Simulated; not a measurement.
**C2H5FZn: a spread of methods and bases**

How do the results and run time of C2H5FZn respond when the settings are drawn wide?

Method: the settings change from run to run; program: unnamed code, Gaussian basis.

## 1. The geometry

The geometry comes from an earlier relaxation with PBE0-D4 in a triple-zeta def2 set; it is a stationary point, not always the lowest conformer.

9 atoms, charge 0, spin multiplicity 1.

Atoms are counted from 1 here; the program's logs count them from 0.

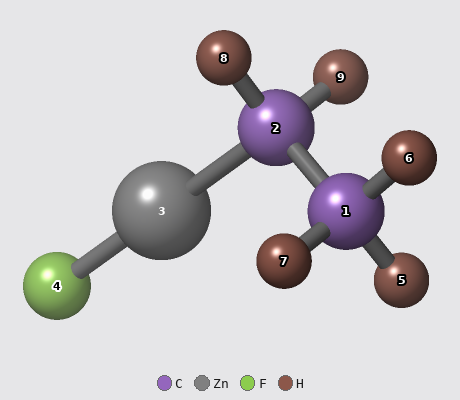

The geometry (carbon purple, zinc grey, fluorine green, hydrogen brown); atoms are numbered from 1 in the order of the file.

## 2. wB97X/def2-SVPD

Options: high accuracy.

Input file in.yaml:

```yaml
crystal:
  periodic: [false, false, false]
  atoms:
    - {symbol: C, position_ang: [-0.348242, 1.090720, -0.034207]}
    - {symbol: C, position_ang: [-0.045893, -0.275777, 0.575226]}
    - {symbol: Zn, position_ang: [0.696214, -1.573523, -0.642116]}
    - {symbol: F, position_ang: [1.372678, -2.758467, -1.749047]}
    - {symbol: H, position_ang: [-1.073486, 1.025577, -0.848695]}
    - {symbol: H, position_ang: [-0.765455, 1.771866, 0.714478]}
    - {symbol: H, position_ang: [0.547963, 1.567461, -0.438122]}
    - {symbol: H, position_ang: [0.658525, -0.177658, 1.406930]}
    - {symbol: H, position_ang: [-0.953703, -0.716501, 0.998552]}
basis:
  gaussian: {orbitals: def2-SVPD}
hamiltonian: {xc: {name: wB97X}}
accuracy: high
output: {forces: true}
```

The run is started by

```
$ dft run in.yaml --threads 4 --pin off --events-out ev --progress --plain --max-ram 10444MiB
```

The log of the run, cut to the lines that bear on the results:

```text
Functional definition: wB97X
  name "wB97X"
  cite "Chai & Head-Gordon, J. Chem. Phys. 128, 084106 (2008) doi:10.1063/1.2834918"
  cite "Becke, J. Chem. Phys. 107, 8554 (1997) doi:10.1063/1.475007"
[...]
  # The coefficients of nought are those of the uniform gas.
[...]
      + exact_x_lr(omega)
[...]
      + integral(e_c_pw_opposite_spin*poly(b97_u_opposite, 1, cos1, cos2, cos3, cos4))
2707 factors; integrals over basis functions are off by at most 4.3e-9 eV
484 factors; integrals over basis functions are off by at most 2.0e-9 eV
[...]
mean field -53283.29489774 eV, -1958.1249707775 hartree, gradient 7.9e-8 eV, S^2 0.000000; 0 other end points of the search recorded, 0 dependent functions left out
[...]
reference -53283.29489342 eV, -1958.1249706186 hartree; 28, 28 occupied and 109, 109 virtual orbitals, 2707 factors
Total energy: -53283.29489342 eV, -1958.1249706186 hartree
Atom 0 at    -0.348242     1.090720    -0.034207 Å, force     0.010699    -0.111173     0.104395 eV/Å
Atom 1 at    -0.045893    -0.275777     0.575226 Å, force     0.119917    -0.143601    -0.283819 eV/Å
Atom 2 at     0.696214    -1.573523    -0.642116 Å, force    -0.096277     0.181358     0.140751 eV/Å
Atom 3 at     1.372678    -2.758467    -1.749047 Å, force     0.087355    -0.153120    -0.142839 eV/Å
Atom 4 at    -1.073486     1.025577    -0.848695 Å, force    -0.157316    -0.010865    -0.185628 eV/Å
Atom 5 at    -0.765455     1.771866     0.714478 Å, force    -0.085318     0.152843     0.135139 eV/Å
Atom 6 at     0.547963     1.567461    -0.438122 Å, force     0.196421     0.107343    -0.096034 eV/Å
Atom 7 at     0.658525    -0.177658     1.406930 Å, force     0.139056     0.047703     0.208788 eV/Å
Atom 8 at    -0.953703    -0.716501     0.998552 Å, force    -0.214537    -0.070488     0.119248 eV/Å
Dipole moment:    -0.238070     0.418280     0.387897 e Å
```

It took 18 s on 4 threads of Arm Neoverse V1, shared host; peak memory 0.94 GiB.

Largest force 0.340 eV/Å, dipole 2.97 D.

## 3. revPBE/aug-cc-pVDZ

This run has charge +1, multiplicity 2, finite nuclei, D4 dispersion.

in.yaml: that of step 2 with these lines changed.

```diff
@@ -13,5 +13,6 @@
 basis:
-  gaussian: {orbitals: def2-SVPD}
-hamiltonian: {xc: {name: wB97X}}
-accuracy: high
+  gaussian: {orbitals: aug-cc-pVDZ, nuclear_model: gaussian}
+total_charge: 1
+magnetization: {spin_polarized: true, initial_magnetization: 1}
+hamiltonian: {xc: {name: revPBE}, dispersion: d4}
 output: {forces: true}
```

Same command.

The log of the run, cut to the lines that bear on the results:

```text
Functional definition: revPBE
  name "revPBE"
  cite "Zhang & Yang, Phys. Rev. Lett. 80, 890 (1998) doi:10.1103/PhysRevLett.80.890"
  cite "Perdew, Burke & Ernzerhof, Phys. Rev. Lett. 77, 3865 (1996) doi:10.1103/PhysRevLett.77.3865"
[...]
1577 factors; their error is unknown
[...]
mean field -53279.96548575 eV, -1958.0026171437 hartree, gradient 5.4e-6 eV, S^2 0.752306; 8 other end points of the search recorded, 0 dependent functions left out
[...]
reference -53279.96555351 eV, -1958.0026196338 hartree; 28, 27 occupied and 145, 146 virtual orbitals, 1577 factors
Total energy: -53280.32680762 eV, -1958.0158954774 hartree
Atom 0 at    -0.348242     1.090720    -0.034207 Å, force     1.099450    -2.233142    -1.395457 eV/Å
Atom 1 at    -0.045893    -0.275777     0.575226 Å, force    -1.613182     3.571414     1.656552 eV/Å
Atom 2 at     0.696214    -1.573523    -0.642116 Å, force     0.539929    -1.071093    -0.718378 eV/Å
Atom 3 at     1.372678    -2.758467    -1.749047 Å, force    -0.033418     0.095548     0.005899 eV/Å
Atom 4 at    -1.073486     1.025577    -0.848695 Å, force    -0.691115     0.085301    -0.160491 eV/Å
Atom 5 at    -0.765455     1.771866     0.714478 Å, force    -0.396565     0.498244     0.908869 eV/Å
Atom 6 at     0.547963     1.567461    -0.438122 Å, force     0.505171     0.485168     0.142461 eV/Å
Atom 7 at     0.658525    -0.177658     1.406930 Å, force     1.166608    -0.424358     0.001074 eV/Å
Atom 8 at    -0.953703    -0.716501     0.998552 Å, force    -0.576878    -1.007081    -0.440529 eV/Å
Dipole moment:    -0.571244     1.081030     0.828729 e Å
```

It took 15 s on 4 threads of Arm Neoverse V1, shared host; peak memory 0.63 GiB.

Largest force 4.255 eV/Å, ⟨S²⟩ 0.752.

## 4. r2SCAN0/STO-3G

Set apart from the defaults: charge +1, multiplicity 2, a grid of angular degree 11, D4 dispersion, the search for lower states set to light.

in.yaml: that of step 3 with these lines changed.

```diff
@@ -13,6 +13,7 @@
 basis:
-  gaussian: {orbitals: aug-cc-pVDZ, nuclear_model: gaussian}
+  gaussian: {orbitals: STO-3G, final_grid: {core_spheres: 5, valence_spheres: 4, degree: 11}}
 total_charge: 1
 magnetization: {spin_polarized: true, initial_magnetization: 1}
-hamiltonian: {xc: {name: revPBE}, dispersion: d4}
+hamiltonian: {xc: {name: r2SCAN0}, dispersion: d4}
+scf: {lower_state_search: light}
 output: {forces: true}
```

Same command.

The log of the run, cut to the lines that bear on the results:

```text
Functional definition: r2SCAN0
  name "r2SCAN0"
  cite "Bursch, Neugebauer, Ehlert & Grimme, J. Chem. Phys. 156, 134105 (2022) doi:10.1063/5.0086040"
  cite "Furness, Kaplan, Ning, Perdew & Sun, J. Phys. Chem. Lett. 11, 8208 (2020) doi:10.1021/acs.jpclett.0c02405"
  cite "Furness, Kaplan, Ning, Perdew & Sun, J. Phys. Chem. Lett. 11, 9248 (2020) doi:10.1021/acs.jpclett.0c03077"
  parent r2scan
[...]
440 factors; integrals over basis functions are off by at most 3.9e-4 eV
[...]
mean field -52659.54595220 eV, -1935.2026198212 hartree, gradient 1.7e-5 eV, S^2 0.871488; 6 other end points of the search recorded, 0 dependent functions left out
[...]
reference -52659.54596052 eV, -1935.2026201267 hartree; 28, 27 occupied and 10, 11 virtual orbitals, 440 factors
Total energy: -52659.57689053 eV, -1935.2037567838 hartree
Atom 0 at    -0.348242     1.090720    -0.034207 Å, force    -0.147773     0.979030    -0.708852 eV/Å
Atom 1 at    -0.045893    -0.275777     0.575226 Å, force     1.330678    -2.627087    -1.786605 eV/Å
Atom 2 at     0.696214    -1.573523    -0.642116 Å, force     1.297431    -2.167733    -2.261473 eV/Å
Atom 3 at     1.372678    -2.758467    -1.749047 Å, force    -2.534407     4.372573     4.235421 eV/Å
Atom 4 at    -1.073486     1.025577    -0.848695 Å, force    -0.090472    -0.148378     0.033514 eV/Å
Atom 5 at    -0.765455     1.771866     0.714478 Å, force     0.037292    -0.282511     0.225405 eV/Å
Atom 6 at     0.547963     1.567461    -0.438122 Å, force     0.133416    -0.073597     0.090220 eV/Å
Atom 7 at     0.658525    -0.177658     1.406930 Å, force     0.230720     0.055350     0.147925 eV/Å
Atom 8 at    -0.953703    -0.716501     0.998552 Å, force    -0.256885    -0.107647     0.024447 eV/Å
Dipole moment:     0.013995    -0.117834     0.100221 e Å
```

It took 3.1 s on 4 threads of Arm Neoverse V1, shared host.

Largest force 6.594 eV/Å, ⟨S²⟩ 0.871. The spin excess of 0.12 shows a contaminated determinant.

## 5. wB97X/6-31G*

This run has charge +1, multiplicity 2, high accuracy.

in.yaml: that of step 4 with these lines changed.

```diff
@@ -13,7 +13,6 @@
 basis:
-  gaussian: {orbitals: STO-3G, final_grid: {core_spheres: 5, valence_spheres: 4, degree: 11}}
+  gaussian: {orbitals: "6-31G*"}
 total_charge: 1
 magnetization: {spin_polarized: true, initial_magnetization: 1}
-hamiltonian: {xc: {name: r2SCAN0}, dispersion: d4}
-scf: {lower_state_search: light}
-output: {forces: true}
+hamiltonian: {xc: {name: wB97X}}
+accuracy: high
```

Launched as before.

The log of the run, cut to the lines that bear on the results:

```text
Functional definition: wB97X
  name "wB97X"
  cite "Chai & Head-Gordon, J. Chem. Phys. 128, 084106 (2008) doi:10.1063/1.2834918"
  cite "Becke, J. Chem. Phys. 107, 8554 (1997) doi:10.1063/1.475007"
[...]
  # The coefficients of nought are those of the uniform gas.
[...]
      + exact_x_lr(omega)
[...]
      + integral(e_c_pw_opposite_spin*poly(b97_u_opposite, 1, cos1, cos2, cos3, cos4))
1934 factors; integrals over basis functions are off by at most 8.5e-9 eV
342 factors; integrals over basis functions are off by at most 1.8e-9 eV
[...]
mean field -53274.14782848 eV, -1957.7888221823 hartree, gradient 3.1e-8 eV, S^2 0.754042; 0 other end points of the search recorded, 0 dependent functions left out
reference -53274.14782449 eV, -1957.7888220357 hartree; 28, 27 occupied and 63, 64 virtual orbitals, 1934 factors
Total energy: -53274.14782449 eV, -1957.7888220357 hartree
```

It took 24 s on 4 threads of Arm Neoverse V1, shared host; peak memory 1 GiB.

⟨S²⟩ 0.754.

## 6. wB97/aug-pcseg-2

This run has coordinates scaled by 1.05, a point charge of 2.00 e beside it.

Input file in.yaml:

```yaml
crystal:
  periodic: [false, false, false]
  atoms:
    - {symbol: C, position_ang: [-0.365654, 1.145256, -0.035917]}
    - {symbol: C, position_ang: [-0.048188, -0.289566, 0.603988]}
    - {symbol: Zn, position_ang: [0.731025, -1.652199, -0.674222]}
    - {symbol: F, position_ang: [1.441312, -2.896390, -1.836500]}
    - {symbol: H, position_ang: [-1.127161, 1.076856, -0.891130]}
    - {symbol: H, position_ang: [-0.803728, 1.860459, 0.750202]}
    - {symbol: H, position_ang: [0.575362, 1.645834, -0.460028]}
    - {symbol: H, position_ang: [0.691451, -0.186541, 1.477276]}
    - {symbol: H, position_ang: [-1.001388, -0.752326, 1.048480]}
basis:
  gaussian: {orbitals: aug-pcseg-2, point_charges: [{charge: 2.00, position_ang: [5.148, 0.307, -0.694]}]}
hamiltonian: {xc: {name: wB97}}
output: {forces: true}
```

The command is unchanged.

The log of the run, cut to the lines that bear on the results:

```text
Functional definition: wB97
  name "wB97"
  cite "Chai & Head-Gordon, J. Chem. Phys. 128, 084106 (2008) doi:10.1063/1.2834918"
  cite "Becke, J. Chem. Phys. 107, 8554 (1997) doi:10.1063/1.475007"
[...]
  # The coefficients of nought are those of the uniform gas.
[...]
      + integral(e_c_pw_opposite_spin*poly(b97_u_opposite, 1, cos1, cos2, cos3, cos4))
1415 factors; their error is unknown
718 factors; integrals over basis functions are off by at most 4.1e-5 eV
[...]
mean field -53299.43239716 eV, -1958.7180129429 hartree, gradient 4.0e-5 eV, S^2 0.000000; 0 other end points of the search recorded, 0 dependent functions left out
[...]
reference -53299.43236446 eV, -1958.7180117410 hartree; 28, 28 occupied and 306, 306 virtual orbitals, 1415 factors
Total energy: -53299.43236446 eV, -1958.7180117410 hartree
Atom 0 at    -0.365654     1.145256    -0.035917 Å, force    -0.083161     0.029391    -0.137205 eV/Å
Atom 1 at    -0.048188    -0.289566     0.603988 Å, force     0.139217     0.762079     0.589121 eV/Å
Atom 2 at     0.731025    -1.652199    -0.674222 Å, force    -0.334754    -0.676689    -0.453944 eV/Å
Atom 3 at     1.441312    -2.896390    -1.836500 Å, force    -0.257450     1.532247     1.217193 eV/Å
Atom 4 at    -1.127161     1.076856    -0.891130 Å, force     1.145117     0.058211     1.275026 eV/Å
Atom 5 at    -0.803728     1.860459     0.750202 Å, force     0.642987    -1.164960    -1.065468 eV/Å
Atom 6 at     0.575362     1.645834    -0.460028 Å, force    -1.318552    -0.685035     0.544181 eV/Å
Atom 7 at     0.691451    -0.186541     1.477276 Å, force    -1.042487    -0.123457    -1.201737 eV/Å
Atom 8 at    -1.001388    -0.752326     1.048480 Å, force     1.472423     0.494458    -0.766537 eV/Å
Dipole moment:    -1.050289     0.374301     0.515987 e Å
```

Run time: 17 s. Hardware: 4 threads of Arm Neoverse V1, shared host; peak memory 1 GiB.

Largest force 1.974 eV/Å, dipole 5.90 D.

(Part 1 of 2 ends here.)
